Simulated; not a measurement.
# The complex V_Ca-V_C in CaC2 (C2/c) at charge 0, part 2 of 2

Aim: the structure, spin and electronic states of V_Ca-V_C in CaC2 (C2/c) with charge 0. The model is a cell of 48 host atoms with 1 Ca and 1 C taken out.

Plane-wave PAW DFT, LDA; relaxation and single points of a defect supercell.

So far: Starting point; Relaxation, LDA.

### Step 2. Relaxation, LDA (continued)

Level of this step: plane-wave PAW DFT, LDA; relaxation of all atoms of a defect supercell.

Relaxation path:

```tsv
step	energy less that of the first step (eV)	largest force component (eV/Å)
1	0.0000	7.1726
2	-2.9054	1.5992
3	-3.4637	0.7959
4	-3.9495	1.4468
5	-4.7366	2.1162
6	-5.7948	2.4427
7	-7.2712	2.6217
8	-9.2877	3.0158
9	-10.4945	2.5699
10	-10.7969	0.5633
11	-11.0182	0.3778
12	-11.0385	1.8898
13	-11.1382	0.1550
14	-11.1241	0.5033
15	-11.1569	0.1303
16	-11.1636	0.0274
17	-11.1614	0.1059
18	-11.1656	0.0219
19	-11.1658	0.0135
```

Relaxation steps 14, 17 were tried and not accepted.

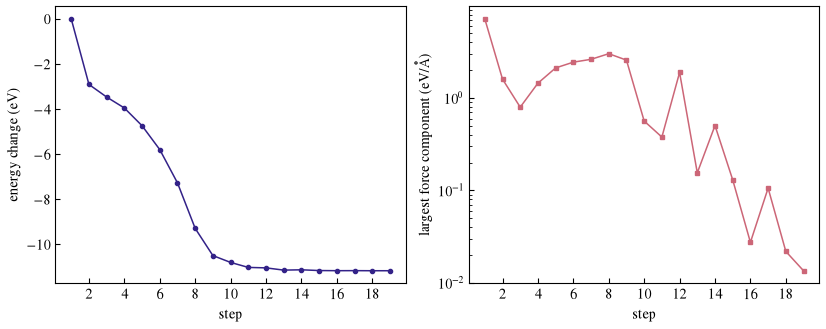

Energy and largest force along the relaxation.

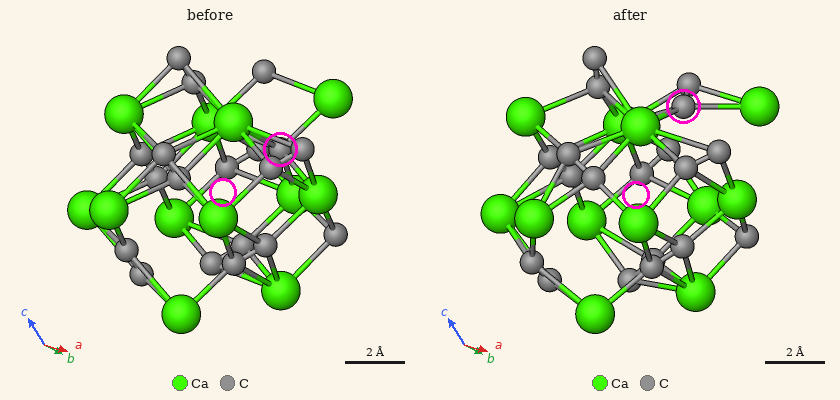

Before and after: the atoms that start within 5 Å of the centre. C23, which moves most, is ringed if it is among them. A ring with no atom in it marks the empty centre.

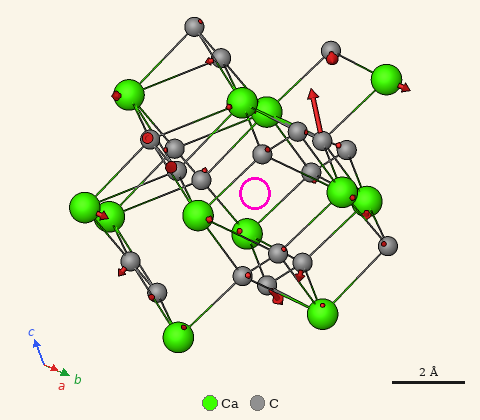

Displacements in the relaxation from the typed sites near the centre, scaled, the mean shift taken out; the longest in the cell stands for 1.58 Å. A ring marks the centre wherever it is empty.

The atoms that moved most (Å, from the sites as typed, ahead of the random displacement, the mean shift of all atoms taken out):

```tsv
atom	dx	dy	dz	length
C23	0.742	1.183	-0.742	1.581
C41	-0.888	0.192	0.290	0.953
C43	0.398	-0.686	0.410	0.892
C36	-0.578	0.443	-0.125	0.739
C17	0.105	-0.395	-0.356	0.542
C28	0.442	-0.231	-0.197	0.537
Ca4	-0.011	-0.086	0.472	0.480
C19	-0.098	-0.429	0.008	0.440
```

The largest force component ends at 0.0135 eV/Å, within the tolerance of 0.02 eV/Å. The energy fell by 11.17 eV, counted from the randomly displaced start.

The atoms nearest to the centre after the run:

```tsv
atom	distance (Å)
C34	2.821
Ca13	2.920
C20	2.976
Ca14	3.075
C44	3.082
C19	3.096
C36	3.260
C26	3.300
```

Among the atoms that came to bonding distance: C23–C41 1.39 Å (from 3.29); C23–C43 1.40 Å (from 3.24).

### Step 3. Levels and charges at this geometry

This run also reports how far each state near the gap is spread.

q0.point/input.yaml reads:

```yaml
crystal:
  checkpoint: "../q0.relax_smeared.run"
  host: checkpoint
basis:
  ecutwfc: 420
  xc_grid: 2
hamiltonian:
  xc: lda
kpoints:
  mp_grid: { grid: [1, 1, 1] }
scf:
  occupations: { method: fermi_dirac, width: 0.01 }
  max_iter: 100
output:
  forces: true
  eigenvalues: true
  charged_corrections:
    epsilon: [[3.98, 0.0, 0.16], [0.0, 4.47, 0.0], [0.16, 0.0, 4.34]]
    static_epsilon: [[8.94, 0.0, -0.29], [0.0, 8.51, 0.0], [-0.29, 0.0, 9.4]]
    defect_position: [0.626229, 0.477424, 0.758711]
  eigenstates: { localisation: true }
  populations: true
  band_densities: [{ bands: [v1, v1] }, { bands: [c1, c1] }]
  write_density: true
  write_potential: true
  volumetric_format: npy
checkpoint:
  write: "../q0.point.run"
  compress: false
  write_wavefunctions: false
  write_every: 100000
```

Launch:

```
$ dft run input.yaml --threads 4 --pin off --max-ram 6594MiB --backend cpu --events-out ev --progress --plain --runs-dir out
```

Numbers of over 12 decimals in the logs are rounded to 6 here.

Output:

```text
[...]
crystal.checkpoint: the structure is that of <dir>, a `relax` run, at its step 19: its result, under lda at a charge of 0 e; 46 atoms read, 0 with a starting moment; no density is read with it (checkpoint.read); crystal.structure_sha256 for this input is
[...]
Crystal: 46 atoms, lattice volume = 714.670 Å³
Basis set: ecut = 420 eV, 13973 PW (Γ), exchange–correlation on 160×128×160 points (8 copies of the dense FFT grid, shifted against one another)
Bands: 183, of which v1, the nominal top of the filled ones, is band 137 counted from 1 (136 counted from 0)
Symmetry: 1 space group operations
[...]
k-points: 1
[...]
SCF iter   1: F=—  HF=-34114.697464 eV  |F-HF|=—  |Δ(HF+E_count)|=         —  Δρ=7.40e-3  dr2=4.31e-1  ethr=1.77e-3  ⟨swp⟩=7.0  Hψ=735  notcnv=0  defer=25
[...]
SCF iter  10: F=-34114.547128 eV  HF=-34114.547128 eV  |F-HF|=1.44e-8  |Δ(HF+E_count)|=   1.22e-7  Δρ=2.23e-6  dr2=5.60e-8  ethr=3.65e-11  ⟨swp⟩=23.0  Hψ=1691  notcnv=0
SCF 1 converged in 10 iterations: F = -34114.547128 eV  dr2 = 5.60e-8
[...]
SCF converged after 10 iterations
Free energy (F): -34114.547128 eV
[...]
Internal energy: -34114.547128 eV  (E = F + TS)
E sigma→0 (E₀):  -34114.547128 eV
Fermi energy:    5.700349 eV
[...]
--- Forces (eV/Å), atoms counted from 1 ---
  atom   1  Ca    -0.00287502    -0.00260545    -0.00020694
  atom   2  Ca     0.00162709    -0.00108543    -0.00604642
  [... 5 atoms left out ...]
  atom   8  Ca    -0.00118608     0.00304967    -0.00036375
  [... 4 atoms left out ...]
  atom  13  Ca     0.00147056    -0.00116365    -0.00092915
  atom  14  Ca    -0.00027898    -0.00264080    -0.00128674
  [... 4 atoms left out ...]
  atom  19  C     -0.00364329     0.00525069     0.00152936
  atom  20  C      0.00007167     0.00331479     0.00223439
  [... 2 atoms left out ...]
  atom  23  C      0.00065561    -0.00582973    -0.00194984
  [... 2 atoms left out ...]
  atom  26  C      0.00169489     0.00050590     0.00176208
  [... 7 atoms left out ...]
  atom  34  C     -0.00080606     0.00000610     0.00030176
  [... 1 atom left out ...]
  atom  36  C     -0.00021703    -0.00044527     0.00167125
  [... 7 atoms left out ...]
  atom  44  C     -0.00194193    -0.00043496    -0.00047235
  [... 2 atoms left out ...]
  max |Σ_I F_I| component: 1.62e-4 eV/Å
--- Band table (eV) ---
[...]
--- Löwdin populations: 46 sites ---
  site symbol       q [e]
     0     Ca      8.3632
     1     Ca      8.3607
  [... 5 atoms left out ...]
     7     Ca      8.3605
  [... 4 atoms left out ...]
    12     Ca      8.3319
    13     Ca      8.3430
  [... 4 atoms left out ...]
    18      C      4.7010
    19      C      4.7546
  [... 2 atoms left out ...]
    22      C      4.7313
  [... 2 atoms left out ...]
    25      C      4.7270
  [... 7 atoms left out ...]
    33      C      4.6671
  [... 1 atom left out ...]
    35      C      4.6563
  [... 7 atoms left out ...]
    43      C      4.6076
  [... 2 atoms left out ...]
  spilling = 0.014429 (of n_electrons = 274.000000)
--- Band densities, each state counted as filled ---
  window                                       electrons  max residual (eV)  cut levels
  bands: [v1, v1]                               2.000000            9.9e-10           0
  bands: [c1, c1]                               2.000000             9.2e-5           0
```

The job ended after 5.4 s (4 threads of Arm Neoverse V2, shared host; peak memory 0.71 GiB).

In the SCF lines HF is the Harris–Foulkes energy and dr2 the Hartree energy of the density residual, in eV; the loop may stop once dr2 is under the threshold and the program's other checks hold. Hψ counts applications of the Hamiltonian.

From eigenstates.tsv, first k-point; energies on the run's zero. The participation number counts the atoms that a state is spread over, of 46; bands count from 0.

```tsv
spin	band	energy (eV)	occupation	participation	largest share on	share
both	131	4.077	2.00	23.5	C46	0.09
both	132	4.117	2.00	13.4	C18	0.17
both	133	4.204	2.00	11.4	C34	0.20
both	134	4.307	2.00	6.3	C44	0.30
both	135	4.374	2.00	11.2	C23	0.23
both	136	5.094	2.00	7.6	C23	0.24
both	137	6.306	0.00	29.4	C22	0.05
both	138	6.932	0.00	32.3	Ca2	0.05
both	139	7.348	0.00	38.3	C27	0.04
both	140	7.366	0.00	33.2	Ca14	0.05
both	141	7.612	0.00	28.1	C22	0.07
```

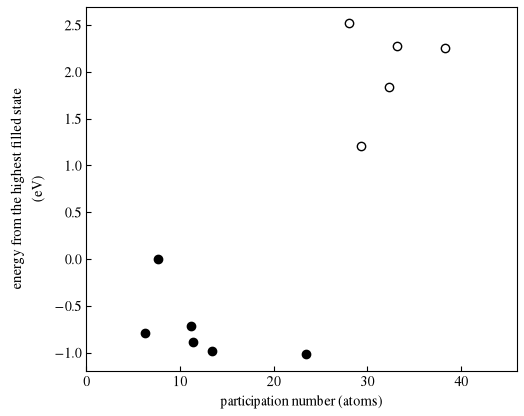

States next to the filling edge at the first k-point: energy against spread. Filled marks are occupied, open marks empty.

Under LDA at the zone centre alone, the highest filled state is spread over 8 of 46 atoms, and the lowest empty one, 1.21 eV above it, is spread over 29 of 46 atoms.

Valence electrons by atom (Löwdin), nearest atoms first, with the excess over far atoms of the same element, which can also hold differences between inequivalent host sites (the log counts sites from 0):

```tsv
atom	distance from the centre (Å)	electrons	excess
C34	2.82	4.667	-0.035
Ca13	2.92	8.332	-0.031
C20	2.98	4.755	0.053
Ca14	3.07	8.343	-0.020
C44	3.08	4.608	-0.094
C19	3.10	4.701	-0.001
C36	3.26	4.656	-0.046
C26	3.30	4.727	0.025
```

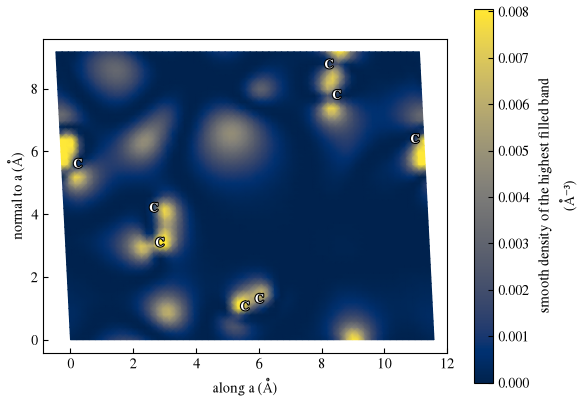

Smooth density of the highest filled band in the ab plane at fractional z = 0.759, through the centre, with atoms of C within 0.45 Å of it.

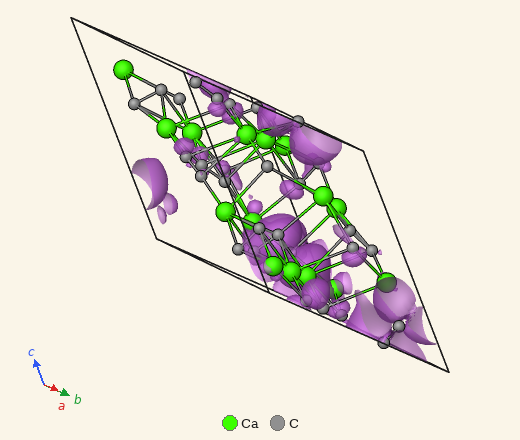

Surface of smooth density of the highest filled band = 0.0086 Å⁻³, which holds about 70 % of the integral of its size.

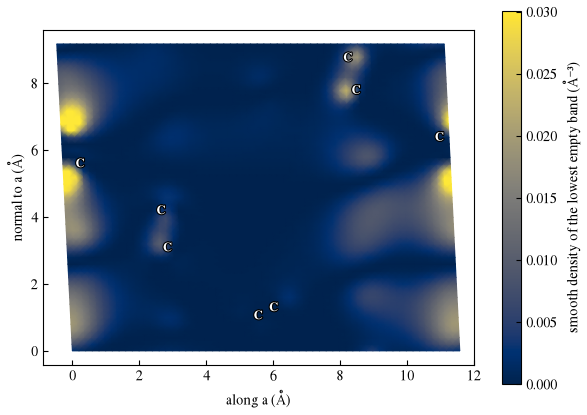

Smooth density of the lowest empty band in the ab plane at fractional z = 0.759, through the centre, with atoms of C within 0.45 Å of it.

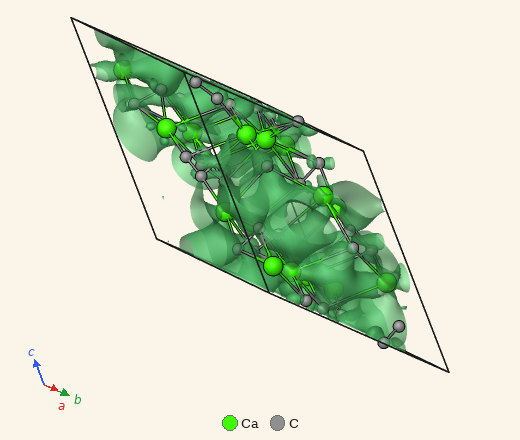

Surface of smooth density of the lowest empty band = 0.005 Å⁻³, which holds about 70 % of the integral of its size.

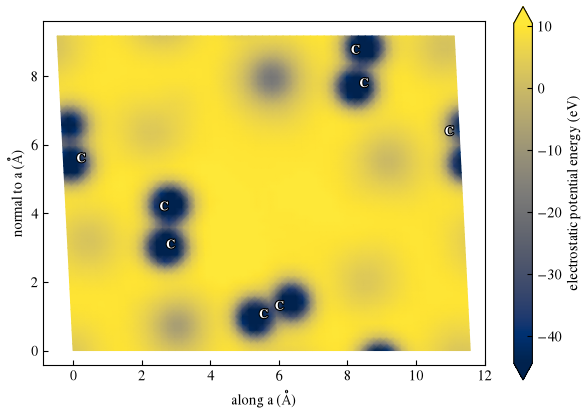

Electrostatic potential energy in the ab plane at fractional z = 0.759, through the centre, with atoms of C within 0.45 Å of it. With pseudopotentials it is smooth inside the atoms' cores, unlike the true potential.

### Step 4. Outcome

- charge: 0
- total moment: none, the run has no spin polarisation
- energy gained in the first finished relaxation of this state as set up: 11.17 eV, from the randomly displaced start
- largest displacement from the ideal sites: 1.58 Å
- atoms nearest to the centre: C 2.82, Ca 2.92, C 2.98, Ca 3.07, C 3.08, C 3.10 Å
- highest filled state at the first k-point: spread over 8 of 46 atoms
- lowest empty state at the first k-point: 1.21 eV above it, spread over 29 of 46 atoms

In words: At charge 0 the cell relaxes by 11.17 eV from its start (a figure that depends in part on that start) in its first finished relaxation; after the last one (LDA) atoms stand up to 1.58 Å from the ideal sites; at the first k-point the highest filled state is spread over 8 of 46 atoms and the lowest empty one lies 1.21 eV above it. The energy fell by 11.166 eV from the randomly displaced start; against the sites as typed, C23 ends farthest off, by 1.58 Å, once the mean shift is taken out. Atoms in the farther half of the cell moved by 0.11 Å (median): the host may distort by itself, the coarse k-points may move its atoms, or the cell is too small for the defect's strain, so these moves and energies may not be those of an isolated defect. Fixed occupations did not converge here, and a width of 0.01 eV did. Keep in mind: sampling at the zone centre alone can move energies of charged and open-shell states by tenths of an eV or more in cells of this size; the images are only 8.0 Å apart; LDA makes the gap too small and tends to spread out bound carriers.

[Logs are printed without paths, hosts, clocks, repeated set-up lines and the standing remarks that a program may print on its own settings, such as how far it seeks lower states.]

[Hosts, paths, dates, database ids (printed as entryN), source tags and the programs' standing remarks are cut or masked in the printed files.]

[A defect's name tells the site on which it was built; relaxed atoms can leave that site.]

[For some hosts the program warned that the k-mesh of the response run may be too coarse for force constants and the static dielectric constant; such warnings are not shown here.]
